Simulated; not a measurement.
**C2H2NSi (charge +1): geometry relaxation**

- system: C2H2NSi, charge +1
- method: RKS PBE-D4/def2-SVP

Figures and captions count atoms from 1; the log counts them from 0 in places.

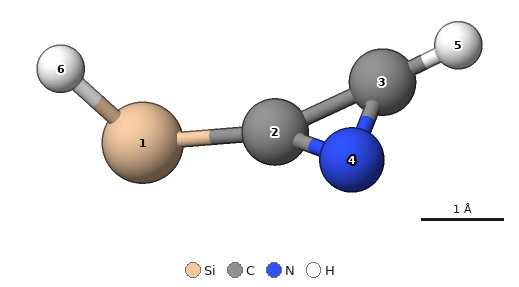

The structure as given in the input (ball-and-stick view, seen at a tilt; atoms are numbered from 1 in the order of the input). Bond lengths as drawn: C–C 1.46 Å, C–H 1.06 Å, C–N 1.32 to 1.33 Å, C–Si 1.77 Å and H–Si 1.47 Å.

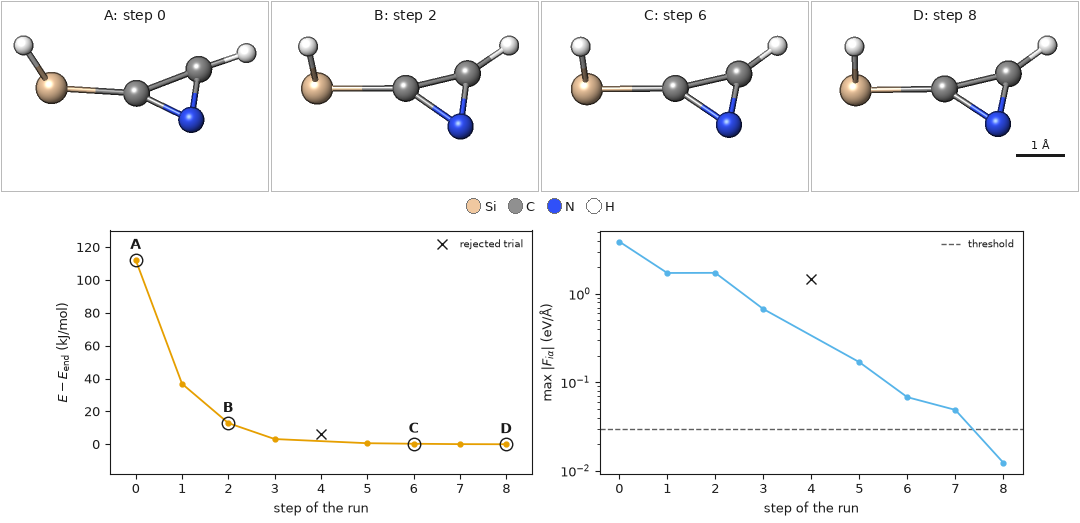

Frames of the relaxation (ball-and-stick view, seen at a tilt) above the curves, on which the letters mark them (the first geometry is step 0 here and step 1 in the log).

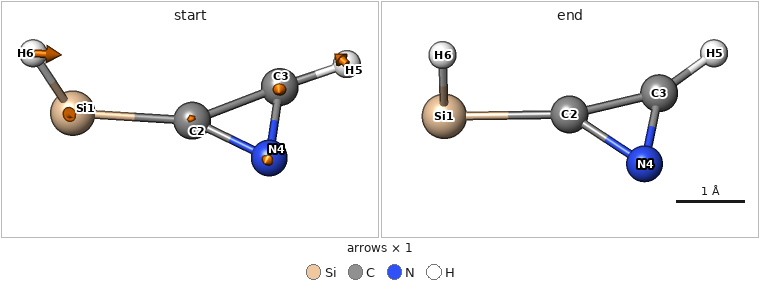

Before (left) and after (right) the relaxation, at one scale (ball-and-stick view, seen at a tilt). The orange arrows give the displacements, at true length. Over 8 geometry steps the energy falls by 112.2 kJ/mol. Largest force component: 3.9 eV/Å at the start, 0.012 eV/Å at the end. The line search rejected the trial step at point 4 (counted from 0) and went back. H6 moves most after the best rigid fit: 0.44 Å. Largest moves by element: H 0.44 Å, Si 0.27 Å, C 0.21 Å, N 0.18 Å. Among the contacts that change: Si1–C2 1.774 → 1.869 Å, C2–N4 1.316 → 1.410 Å, Si1–H6 1.470 → 1.539 Å, C2–C3 1.461 → 1.395 Å. Among the angles that change: C2–Si1–H6 116.4° → 84.7°, N4–C3–H5 116.2° → 142.0°, C2–C3–H5 169.3° → 155.1°. (Atoms are counted from 1 in the order of the input.)

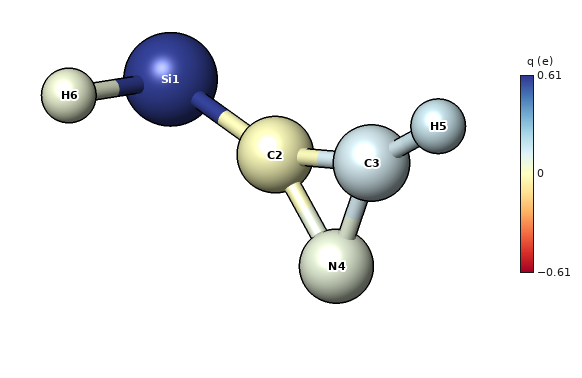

Mulliken charges, as the colour of each atom (ball-and-stick view, seen at a tilt; atoms are numbered from 1 in the order of the input). By element: Si +0.58, C 0.00 to +0.14, N +0.07 and H +0.05 to +0.16 e.

The input that produced these results follows, with the program's output.

**The input**
```yaml
crystal:
  periodic: [false, false, false]
  atoms:
    - {symbol: Si, position_ang: [-0.816963, 0.692158, 0.109423]}
    - {symbol: C, position_ang: [0.481720, -0.504081, -0.065422]}
    - {symbol: C, position_ang: [1.894994, -0.825411, -0.249643]}
    - {symbol: N, position_ang: [0.934312, -1.737866, -0.130430]}
    - {symbol: H, position_ang: [2.890254, -1.189983, -0.237636]}
    - {symbol: H, position_ang: [-1.078235, 1.179950, 1.471187]}
basis:
  gaussian: {orbitals: def2-SVP}
total_charge: 1
hamiltonian: {xc: pbe, dispersion: d4}
relax: {f_tol: 0.03, max_steps: 250}
```

Command:
```bash
dft run in.yaml --threads 2 --pin off --events-out ev --progress --plain --max-ram 4352MiB
```

**Output**
```
Functional definition: PBE
  name "PBE"
  cite "Perdew, Burke & Ernzerhof, Phys. Rev. Lett. 77, 3865 (1996) doi:10.1103/PhysRevLett.77.3865"
  parent pbe
  parameter kappa = 0.804
  parameter beta = 0.06672455060314922
  exchange = pbe_x(kappa = kappa, mu = beta*pi^2/3)
  correlation = pbe_c(beta = beta)
800 factors; their error is unknown
mean field evaluation 1: about -11414.2662 eV, gradient 9.8e1 eV
mean field evaluation 2: about -11121.7062 eV, gradient 2.5e2 eV
mean field evaluation 4: about -11432.0103 eV, gradient 7.5e1 eV
mean field evaluation 8: about -11447.2166 eV, gradient 1.3e0 eV
mean field evaluation 16: about -11447.1550 eV, gradient 6.8e-3 eV
mean field -11447.15501936 eV, -420.6751878012 hartree, gradient 3.3e-5 eV, S^2 0.000000; 0 other end points of the search recorded, 0 dependent functions left out
the calculation of the forces begins
reference -11447.15504714 eV, -420.6751888221 hartree; 17, 17 occupied and 53, 53 virtual orbitals, 800 factors
relax step   1: F+E_penalty+E_count = -11447.26437545 eV  Δ(F+E_penalty+E_count) = +0.000e0 eV  max|allowed force component| = 3.904e0 eV/Å  Δτ_max = 0.0000 Å  (31 SCF iters, accepted)
these checks for a lower state are left out or cut short: starts, cluster_reference, orbital_swaps, neighbouring_geometries, increment
800 factors; their error is unknown
mean field -11447.93639632 eV, -420.7039028749 hartree, gradient 1.6e-5 eV, S^2 0.000000; 0 other end points of the search recorded, 0 dependent functions left out
the calculation of the forces begins
reference -11447.93642390 eV, -420.7039038884 hartree; 17, 17 occupied and 53, 53 virtual orbitals, 800 factors
relax step   2: F+E_penalty+E_count = -11448.04579907 eV  Δ(F+E_penalty+E_count) = -7.814e-1 eV  max|allowed force component| = 1.723e0 eV/Å  Δτ_max = 0.1554 Å  (37 SCF iters, accepted)
these checks for a lower state are left out or cut short: starts, cluster_reference, orbital_swaps, neighbouring_geometries, increment
800 factors; their error is unknown
mean field evaluation 32: about -11448.2530 eV, gradient 4.6e-1 eV
mean field -11448.18481385 eV, -420.7130320506 hartree, gradient 1.6e-5 eV, S^2 0.000000; 0 other end points of the search recorded, 0 dependent functions left out
the calculation of the forces begins
reference -11448.18484170 eV, -420.7130330741 hartree; 17, 17 occupied and 53, 53 virtual orbitals, 800 factors
relax step   3: F+E_penalty+E_count = -11448.29396114 eV  Δ(F+E_penalty+E_count) = -2.482e-1 eV  max|allowed force component| = 1.729e0 eV/Å  Δτ_max = 0.1943 Å  (37 SCF iters, accepted)
these checks for a lower state are left out or cut short: starts, cluster_reference, orbital_swaps, neighbouring_geometries, increment
800 factors; their error is unknown
mean field -11448.28587565 eV, -420.7167460034 hartree, gradient 2.6e-5 eV, S^2 0.000000; 0 other end points of the search recorded, 0 dependent functions left out
the calculation of the forces begins
reference -11448.28590342 eV, -420.7167470238 hartree; 17, 17 occupied and 53, 53 virtual orbitals, 800 factors
relax step   4: F+E_penalty+E_count = -11448.39464134 eV  Δ(F+E_penalty+E_count) = -1.007e-1 eV  max|allowed force component| = 6.748e-1 eV/Å  Δτ_max = 0.0892 Å  (30 SCF iters, accepted)
these checks for a lower state are left out or cut short: starts, cluster_reference, orbital_swaps, neighbouring_geometries, increment
800 factors; their error is unknown
mean field -11448.25459280 eV, -420.7155963797 hartree, gradient 1.5e-5 eV, S^2 0.000000; 0 other end points of the search recorded, 0 dependent functions left out
the calculation of the forces begins
reference -11448.25462062 eV, -420.7155974020 hartree; 17, 17 occupied and 53, 53 virtual orbitals, 800 factors
relax step   5: F+E_penalty+E_count = -11448.36384971 eV  Δ(F+E_penalty+E_count) = +3.079e-2 eV  max|allowed force component| = 1.465e0 eV/Å  Δτ_max = 0.1297 Å  (37 SCF iters, rejected (line search))
these checks for a lower state are left out or cut short: starts, cluster_reference, orbital_swaps, neighbouring_geometries, increment
800 factors; their error is unknown
mean field -11448.31151061 eV, -420.7176880707 hartree, gradient 1.7e-5 eV, S^2 0.000000; 0 other end points of the search recorded, 0 dependent functions left out
the calculation of the forces begins
reference -11448.31153839 eV, -420.7176890917 hartree; 17, 17 occupied and 53, 53 virtual orbitals, 800 factors
relax step   6: F+E_penalty+E_count = -11448.42090595 eV  Δ(F+E_penalty+E_count) = -2.626e-2 eV  max|allowed force component| = 1.691e-1 eV/Å  Δτ_max = 0.0631 Å  (30 SCF iters, accepted)
these checks for a lower state are left out or cut short: starts, cluster_reference, orbital_swaps, neighbouring_geometries, increment
800 factors; their error is unknown
mean field evaluation 64: about -11448.3148 eV, gradient 1.7e-4 eV
mean field -11448.31480256 eV, -420.7178090478 hartree, gradient 1.5e-5 eV, S^2 0.000000; 0 other end points of the search recorded, 0 dependent functions left out
the calculation of the forces begins
reference -11448.31483034 eV, -420.7178100685 hartree; 17, 17 occupied and 53, 53 virtual orbitals, 800 factors
relax step   7: F+E_penalty+E_count = -11448.42432409 eV  Δ(F+E_penalty+E_count) = -3.418e-3 eV  max|allowed force component| = 6.795e-2 eV/Å  Δτ_max = 0.0327 Å  (31 SCF iters, accepted)
these checks for a lower state are left out or cut short: starts, cluster_reference, orbital_swaps, neighbouring_geometries, increment
800 factors; their error is unknown
mean field -11448.31710241 eV, -420.7178935654 hartree, gradient 1.5e-5 eV, S^2 0.000000; 0 other end points of the search recorded, 0 dependent functions left out
the calculation of the forces begins
reference -11448.31713012 eV, -420.7178945839 hartree; 17, 17 occupied and 53, 53 virtual orbitals, 800 factors
relax step   8: F+E_penalty+E_count = -11448.42674553 eV  Δ(F+E_penalty+E_count) = -2.421e-3 eV  max|allowed force component| = 4.878e-2 eV/Å  Δτ_max = 0.0519 Å  (31 SCF iters, accepted)
these checks for a lower state are left out or cut short: starts, cluster_reference, orbital_swaps, neighbouring_geometries, increment
800 factors; their error is unknown
mean field -11448.31770728 eV, -420.7179157940 hartree, gradient 1.5e-5 eV, S^2 0.000000; 0 other end points of the search recorded, 0 dependent functions left out
the calculation of the forces begins
reference -11448.31773495 eV, -420.7179168109 hartree; 17, 17 occupied and 53, 53 virtual orbitals, 800 factors
relax step   9: F+E_penalty+E_count = -11448.42739919 eV  Δ(F+E_penalty+E_count) = -6.537e-4 eV  max|allowed force component| = 1.234e-2 eV/Å  Δτ_max = 0.0251 Å  (31 SCF iters, accepted)
800 factors; their error is unknown
mean field evaluation 96: about -11448.3876 eV, gradient 8.3e-1 eV
mean field -11448.31770728 eV, -420.7179157940 hartree, gradient 1.5e-5 eV, S^2 0.000000; 1 other end points of the search recorded, 0 dependent functions left out
the calculation of the forces begins
reference -11448.31773495 eV, -420.7179168109 hartree; 17, 17 occupied and 53, 53 virtual orbitals, 800 factors
Total energy: -11448.42742686 eV, -420.7219479144 hartree
Atom 0 at    -0.862206     0.849927    -0.107467 Å, force    -0.007049     0.009264    -0.006235 eV/Å
Atom 1 at     0.494640    -0.430078     0.006064 Å, force     0.007965    -0.004038    -0.005286 eV/Å
Atom 2 at     1.776016    -0.964248    -0.132279 Å, force     0.010211     0.000689    -0.000693 eV/Å
Atom 3 at     0.785970    -1.807769    -0.059583 Å, force    -0.007072    -0.012342     0.002503 eV/Å
Atom 4 at     2.873935    -0.918666    -0.237559 Å, force    -0.005302     0.006286     0.001876 eV/Å
Atom 5 at    -0.762273     0.885600     1.428304 Å, force     0.001247     0.000141     0.007834 eV/Å
Dipole moment:     0.328197     0.318437     0.020107 e Å
```

**Trajectory as extended XYZ (Å, eV, eV/Å), 9 frames, from step=1 to step=9**
```
6
Properties=species:S:1:pos:R:3:forces:R:3 step=1 energy=-11447.26438
Si   -0.8170    0.6922    0.1094   -1.2635   0.9585  -2.0395
C     0.4817   -0.5041   -0.0654    1.7750   2.2432   1.6770
C     1.8950   -0.8254   -0.2496   -3.9039  -1.2808   0.3848
N     0.9343   -1.7379   -0.1304    0.8252  -2.3611  -0.6670
H     2.8903   -1.1900   -0.2376    2.1940   0.6699  -0.3136
H    -1.0782    1.1800    1.4712    0.3732  -0.2297   0.9584
6
Properties=species:S:1:pos:R:3:forces:R:3 step=2 energy=-11448.04580
Si   -0.8207    0.7765   -0.0211   -0.7404   0.6928  -0.3929
C     0.4816   -0.4875    0.0771    1.5956   0.7289   0.0764
C     1.8400   -0.8571   -0.2301   -1.7231  -1.5414   0.8481
N     0.8877   -1.7698   -0.1190    0.3626  -0.6583  -0.3378
H     2.9126   -1.1130   -0.2705    0.3329   0.9488  -0.2966
H    -0.9951    1.0656    1.4612    0.1724  -0.1709   0.1027
6
Properties=species:S:1:pos:R:3:forces:R:3 step=3 energy=-11448.29396
Si   -0.8124    0.8634   -0.1171    0.2395  -0.3434   0.7457
C     0.4719   -0.5108    0.1447   -0.2235   0.3628  -0.9137
C     1.7666   -0.9461   -0.1403    1.7287  -0.5851   0.0583
N     0.8206   -1.8485   -0.1364   -0.0356   0.2851   0.2146
H     2.9165   -0.9197   -0.2900   -1.6107   0.1925   0.1844
H    -0.8570    0.9764    1.4366   -0.0984   0.0881  -0.2893
6
Properties=species:S:1:pos:R:3:forces:R:3 step=4 energy=-11448.39464
Si   -0.8069    0.8626   -0.0827   -0.0052  -0.1319   0.1298
C     0.4894   -0.4892    0.0600    0.1118  -0.0114  -0.0219
C     1.7866   -0.9657   -0.1529    0.5131  -0.3629   0.0173
N     0.8297   -1.8553   -0.0996   -0.0538   0.4581  -0.0067
H     2.9035   -0.9276   -0.2827   -0.6748   0.1288   0.0703
H    -0.8961    0.9900    1.4554    0.1089  -0.0807  -0.1889
6
Properties=species:S:1:pos:R:3:forces:R:3 step=5 energy=-11448.36385 accepted=F
Si   -0.8876    0.7636   -0.0598    0.1296   0.1903  -0.0619
C     0.5006   -0.4846    0.0563   -0.1207   0.5588   0.0868
C     1.7917   -0.9874   -0.1282    0.9247   0.9198  -0.0995
N     0.8161   -1.8166   -0.1949   -0.7681  -1.4646   0.0600
H     2.8933   -0.9182   -0.2191   -0.1234  -0.0054   0.0069
H    -0.8080    1.0579    1.4432   -0.0421  -0.1988   0.0077
6
Properties=species:S:1:pos:R:3:forces:R:3 step=6 energy=-11448.42091
Si   -0.8230    0.8430   -0.0892   -0.0663   0.0337  -0.0410
C     0.4998   -0.4622    0.0511    0.1182  -0.0051  -0.0324
C     1.7872   -0.9717   -0.1401   -0.1691  -0.0826   0.0214
N     0.8080   -1.8308   -0.0954   -0.0068   0.0441   0.0217
H     2.8798   -0.9196   -0.2678    0.0864   0.0466   0.0052
H    -0.8456    0.9560    1.4389    0.0376  -0.0367   0.0250
6
Properties=species:S:1:pos:R:3:forces:R:3 step=7 energy=-11448.42432
Si   -0.8319    0.8453   -0.0961   -0.0518   0.0293  -0.0227
C     0.5013   -0.4508    0.0397    0.0327   0.0120  -0.0327
C     1.7833   -0.9736   -0.1383   -0.0372   0.0224   0.0182
N     0.7989   -1.8236   -0.0832   -0.0362  -0.0452   0.0148
H     2.8768   -0.9155   -0.2603    0.0679   0.0010   0.0010
H    -0.8223    0.9332    1.4356    0.0246  -0.0196   0.0215
6
Properties=species:S:1:pos:R:3:forces:R:3 step=8 energy=-11448.42675
Si   -0.8504    0.8490   -0.1056   -0.0176   0.0134   0.0210
C     0.4991   -0.4351    0.0187    0.0122  -0.0456  -0.0378
C     1.7782   -0.9716   -0.1357   -0.0203   0.0488   0.0276
N     0.7873   -1.8142   -0.0659    0.0107   0.0164   0.0040
H     2.8746   -0.9132   -0.2454    0.0092  -0.0313  -0.0046
H    -0.7827    0.8999    1.4314    0.0059  -0.0018  -0.0103
6
Properties=species:S:1:pos:R:3:forces:R:3 step=9 energy=-11448.42740
Si   -0.8622    0.8499   -0.1075   -0.0070   0.0093  -0.0062
C     0.4946   -0.4301    0.0061    0.0080  -0.0040  -0.0053
C     1.7760   -0.9642   -0.1323    0.0102   0.0007  -0.0007
N     0.7860   -1.8078   -0.0596   -0.0071  -0.0123   0.0025
H     2.8739   -0.9187   -0.2376   -0.0053   0.0063   0.0019
H    -0.7623    0.8856    1.4283    0.0012   0.0001   0.0078
```

**Key numbers**

| quantity | value |
| --- | --- |
| outcome | converged |
| total energy | −11448.4274 eV |
| mean-field energy | −11448.3177 eV |
| dispersion energy | −0.1097 eV |
| SCF solution under orbital rotations | stable |
| largest force (length of the vector) at the end | 0.014 eV/Å |
| hardware | 2 threads of Arm Neoverse V2, 23 GiB of memory available, shared host |
| wall time | 9 s (CPU time 17 s) |
| peak memory | 0.13 GiB |
